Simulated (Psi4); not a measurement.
# OF2 (oxygen difluoride), step by step

Wanted: a geometry optimisation (HF/aug-cc-pVDZ), then vibrational wavenumbers, then a single-point energy (CCSD(T)/def2-TZVP) of OF2 (oxygen difluoride). 

Program for the calculation: Psi4 1.11.

**What was measured.**

From NIST CCCBDB, for the gas: dipole moment 0.3 D.

The runs below are set against these values where they give the same quantity.

**1. The molecule**

The species is OF2 (3 atoms), meant as a singlet with charge 0. SMILES: `FOF`. The shape is that of a GFN2-xTB optimisation. The run starts from this shape.

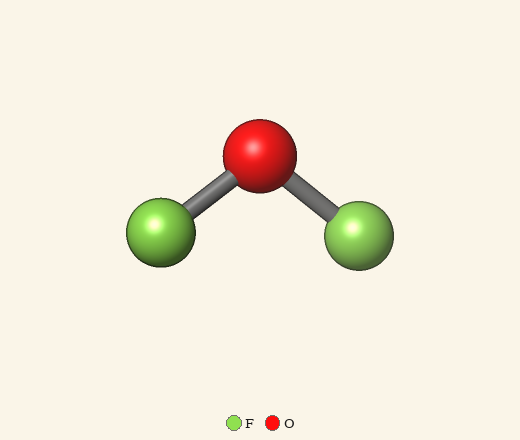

Viewed from a chosen angle; fluorine green, oxygen red.

**2. A structure relaxation at HF/aug-cc-pVDZ (density fitting) (run 1)**

Contents of job.inp:

```
memory 1600 mb

molecule mol {
  0 1
  F      1.80693722    -0.62461118     0.92766655
  O      0.00137950     1.02971177     0.11351585
  F     -1.80831672    -0.40510059    -1.04118240
  units bohr
  symmetry c1
}

set {
  geom_maxiter 60
}

opt("hf/aug-cc-pVDZ")
```

On the command line:

```console
psi4 -n 1 job.inp job.out
```

job.out:

```text
[...]
  Running in c1 symmetry.
[...]
  Nuclear repulsion =   75.433387308923230
[...]
  Multiplicity = 1
[...]
  Nalpha       = 13
  Nbeta        = 13
[...]
    Number of basis functions: 69
[...]
   @DF-RHF iter   1:  -273.41775405460578   -6.23727e-01   6.23987e-03 DIIS/ADIIS
[...]
   @DF-RHF iter   8:  -273.49418594456455   -2.38742e-12   4.65530e-09 DIIS
[...]
    Orbital Energies [Eh]
    ---------------------
    Doubly Occupied:
       1A    -26.413178     2A    -26.413149     3A    -20.818594
       4A     -1.809907     5A     -1.662509     6A     -1.276653
       7A     -0.845024     8A     -0.832809     9A     -0.831505
      10A     -0.728892    11A     -0.683616    12A     -0.658571
      13A     -0.562656
[...]
  @DF-RHF Final Energy:  -273.49418594456455
   => Energetics <=
    Nuclear Repulsion Energy =             77.2728824674725274
    One-Electron Energy =                -534.4600107939901363
    Two-Electron Energy =                 183.6929423819530598
    Total Energy =                       -273.4941859445645491
[...]
 Multipole Moments:
 ------------------------------------------------------------------------------------
     Multipole            Electronic (a.u.)      Nuclear  (a.u.)        Total (a.u.)
 ------------------------------------------------------------------------------------
 L = 1.  Multiply by 2.5417464519 to convert [e a0] to [Debye]
 Dipole X            :         -0.0182946            0.0251126            0.0068180
 Dipole Y            :         -0.3409802            0.4678769            0.1268967
 Dipole Z            :         -0.0000000           -0.0000000           -0.0000000
 Magnitude           :                                                    0.1270797
[...]
  -Total Gradient:
     Atom            X                  Y                   Z
    ------   -----------------  -----------------  -----------------
       1       -0.000146486382     0.000013469939    -0.000000000000
       2        0.000003792956    -0.000008070765    -0.000000000000
       3        0.000142693427    -0.000005399175     0.000000000000
[...]
    Final optimized geometry and variables:
    Molecular point group: c1
    Full point group: Cs
    Geometry (in Bohr), charge = 0, multiplicity = 1:
    F            1.955853329205    -0.572115784971    -0.000000000000
    O            0.059392432884     1.106550577667    -0.000000000000
    F           -2.005856315503    -0.359498407044     0.000000000000
    Psi4 run time: 0:00:05.10
[...]
```

On the terminal:

```text
Optimizer: Optimization complete!
```

It took 6.9 s on 1 thread of AMD EPYC 7R43 (Zen 3), shared host; peak memory 0.23 GiB.

Step by step:

| step | energy from the first frame kept (eV) | largest force (eV/Å) |
| --- | --- | --- |
| 0 | 0.0000 | 1.3704 |
| 1 | -0.0364 | 0.5931 |
| 2 | -0.0508 | 0.0727 |
| 3 | -0.0510 | 0.0076 |

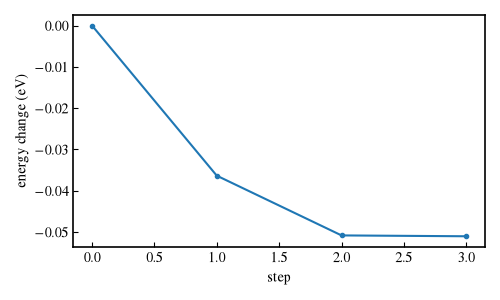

Energy along the run.

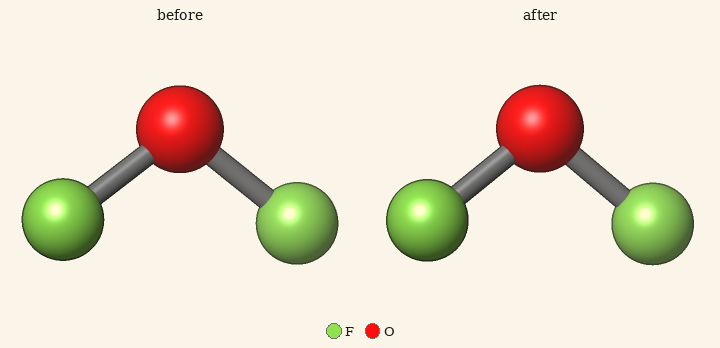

Before and after, at one scale.

After the run. Bond lengths: F1–O2 1.340 Å, O2–F3 1.340 Å. Angles: F1–O2–F3 103.1°.

**3. The harmonic vibrations at HF/aug-cc-pVDZ (density fitting) (run 2)**

Contents of job.inp:

```
memory 1600 MB

molecule molecule1 {
  0 1
  F      0.920312    -0.331680     0.470997
  O      0.000499     0.552575     0.060783
  F     -0.920848    -0.219682    -0.531667
  symmetry c1
}

set {
  basis aug-cc-pVDZ
  t 400.0
  rotational_symmetry_number 2
}

e_tot, wfn = frequency('scf', return_wfn=True)
print_variables()
```

On the command line:

```console
psi4 -n 1 job.inp job.out
```

job.out:

```text
[...]
  Running in c1 symmetry.
[...]
  Nuclear repulsion =   77.272874679361991
[...]
  Multiplicity = 1
[...]
  Nalpha       = 13
  Nbeta        = 13
[...]
    Number of basis functions: 69
[...]
   @DF-RHF iter   1:  -273.42139092292757   -5.08299e-01   6.23716e-03 ADIIS/DIIS
[...]
  -Total Gradient:
     Atom            X                  Y                   Z
    ------   -----------------  -----------------  -----------------
       1       -0.000146441126     0.000013574427     0.000000000000
       2        0.000004004725    -0.000008118603    -0.000000000000
       3        0.000142436401    -0.000005455824     0.000000000000
[...]
   @DF-RHF iter  12:  -273.49418594465720   -1.59162e-12   3.56842e-09 DIIS
[...]
    Orbital Energies [Eh]
    ---------------------
    Doubly Occupied:
       1A    -26.413178     2A    -26.413149     3A    -20.818594
       4A     -1.809907     5A     -1.662509     6A     -1.276653
       7A     -0.845024     8A     -0.832809     9A     -0.831505
      10A     -0.728892    11A     -0.683616    12A     -0.658571
      13A     -0.562656
[...]
  @DF-RHF Final Energy:  -273.49418594465720
   => Energetics <=
    Nuclear Repulsion Energy =             77.2728746793619905
    One-Electron Energy =                -534.4599951390055139
    Two-Electron Energy =                 183.6929345149863479
    Total Energy =                       -273.4941859446572039
[...]
 Multipole Moments:
 ------------------------------------------------------------------------------------
     Multipole            Electronic (a.u.)      Nuclear  (a.u.)        Total (a.u.)
 ------------------------------------------------------------------------------------
 L = 1.  Multiply by 2.5417464519 to convert [e a0] to [Debye]
 Dipole X            :         -0.0182941            0.0251126            0.0068185
 Dipole Y            :         -0.3409804            0.4678768            0.1268964
 Dipole Z            :         -0.0000000           -0.0000000           -0.0000000
 Magnitude           :                                                    0.1270795
[...]
  ==> Harmonic Vibrational Analysis <==
[...]
  Freq [cm^-1]                 588.7267           1177.6449           1190.3505
[...]
  IR activ [km/mol]             1.5370             84.2682             13.4886
[...]
  Total E_0, Enthalpy at 0 [K]                                                         -273.48745004 [Eh]
[...]
  Total H, Enthalpy at  400.00 [K]                                                     -273.48186148 [Eh]
[...]
  Total G, Gibbs energy at  400.00 [K]                                                 -273.52087311 [Eh]
[...]
```

Standard output:

```text
Warning: used thermodynamics relations inappropriate for low-frequency modes: ['588.7267']
```

Wall time 17 s (1 thread of AMD EPYC 7R43 (Zen 3), shared host); peak memory 0.24 GiB.

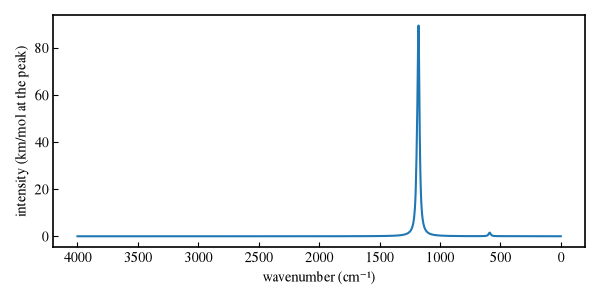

Harmonic infrared spectrum, unscaled, lines broadened by 10 cm⁻¹.

**4. The energy at CCSD(T)/def2-TZVP (run 3)**

Contents of input.dat:

```
memory 1600 mb

molecule {
  0 1
  F      0.920312    -0.331680     0.470997
  O      0.000499     0.552575     0.060783
  F     -0.920848    -0.219682    -0.531667
}

set {
  basis           def2-TZVP
  scf_type        pk
  num_frozen_docc 3
}

result, w = energy("ccsd(t)", return_wfn=True)
```

On the command line:

```console
psi4 input.dat output.dat -n 1
```

output.dat:

```text
[...]
  Running in cs symmetry.
[...]
  Nuclear repulsion =   77.272874679361991
[...]
  Multiplicity = 1
[...]
  Nalpha       = 13
  Nbeta        = 13
[...]
    Number of basis functions: 93
[...]
   @RHF iter   1:  -273.50639289612707   -5.46547e-01   6.63753e-03 DIIS/ADIIS
[...]
   @RHF iter  12:  -273.58227283956910   -2.44427e-12   4.36386e-09 DIIS
[...]
    Orbital Energies [Eh]
    ---------------------
    Doubly Occupied:
       1Ap   -26.396330     2Ap   -26.396307     3Ap   -20.806818
       4Ap    -1.798735     5Ap    -1.650972     6Ap    -1.266794
       1App   -0.842334     7Ap    -0.827076     8Ap    -0.826346
       2App   -0.726330     9Ap    -0.680477    10Ap    -0.654202
       3App   -0.559724
[...]
  @RHF Final Energy:  -273.58227283956910
   => Energetics <=
    Nuclear Repulsion Energy =             77.2728746793619905
    One-Electron Energy =                -534.8454071339529037
    Two-Electron Energy =                 183.9902596150218699
    Total Energy =                       -273.5822728395691001
[...]
 Multipole Moments:
 ------------------------------------------------------------------------------------
     Multipole            Electronic (a.u.)      Nuclear  (a.u.)        Total (a.u.)
 ------------------------------------------------------------------------------------
 L = 1.  Multiply by 2.5417464519 to convert [e a0] to [Debye]
 Dipole X            :         -0.0183735            0.0251126            0.0067391
 Dipole Y            :         -0.3424641            0.4678768            0.1254127
 Dipole Z            :          0.0000000            0.0000000            0.0000000
 Magnitude           :                                                    0.1255936
[...]
      * MP2 total energy                      = -274.322864301443246
[...]
      * CCSD total energy                     = -274.328845593930623
[...]
      * CCSD(T) total energy                  = -274.355160911874179
[...]
```

Wall time 25 s (1 thread of AMD EPYC 7R43 (Zen 3), shared host); peak memory 0.53 GiB.

**5. Summary of results**

| quantity | value |
| --- | --- |
| run 1, HF/aug-cc-pVDZ: total energy at the end | -273.49419 Eh |
| run 1, HF/aug-cc-pVDZ: dipole moment | 0.32 D |
| run 1, HF/aug-cc-pVDZ: HOMO energy | -15.31 eV |
| run 1, HF/aug-cc-pVDZ: LUMO energy | 3.23 eV |
| run 1, HF/aug-cc-pVDZ: HOMO–LUMO gap | 18.54 eV |
| run 2, HF/aug-cc-pVDZ: lowest harmonic wavenumber | 589 cm⁻¹ |
| run 2, HF/aug-cc-pVDZ: highest harmonic wavenumber | 1190 cm⁻¹ |
| run 2, HF/aug-cc-pVDZ: zero-point energy | 17.7 kJ/mol |
| run 2, HF/aug-cc-pVDZ: ideal-gas entropy at 400 K (symmetry number 2 as used) | 61.2 cal/(mol K) |
| run 3, CCSD(T)/def2-TZVP: total energy | -274.35516 Eh |
| run 3, CCSD(T)/def2-TZVP: HOMO energy (Hartree–Fock orbitals) | -15.23 eV |
| run 3, CCSD(T)/def2-TZVP: LUMO energy (Hartree–Fock orbitals) | 5.09 eV |
| run 3, CCSD(T)/def2-TZVP: HOMO–LUMO gap (Hartree–Fock orbitals) | 20.32 eV |
| run 3, CCSD(T)/def2-TZVP: correlation energy (3 core orbitals frozen) | -772.9 mEh |
| run 3, CCSD(T)/def2-TZVP: (T) correction | -26.32 mEh |
| run 3, CCSD(T)/def2-TZVP: T1 diagnostic | 0.014 |

In words: The optimisation (run 1, HF/aug-cc-pVDZ) took 4 steps and changed the energy by -0.051 eV. All 3 modes (run 2, HF/aug-cc-pVDZ) are real, so the shape is a minimum at this level. At HF/aug-cc-pVDZ: Experiment gives 0.30 D for the dipole moment (NIST CCCBDB), so the computed value is 0.02 D (8 %) too high. The triples (run 3, CCSD(T)/def2-TZVP) make up 3.4 % of the correlation energy.
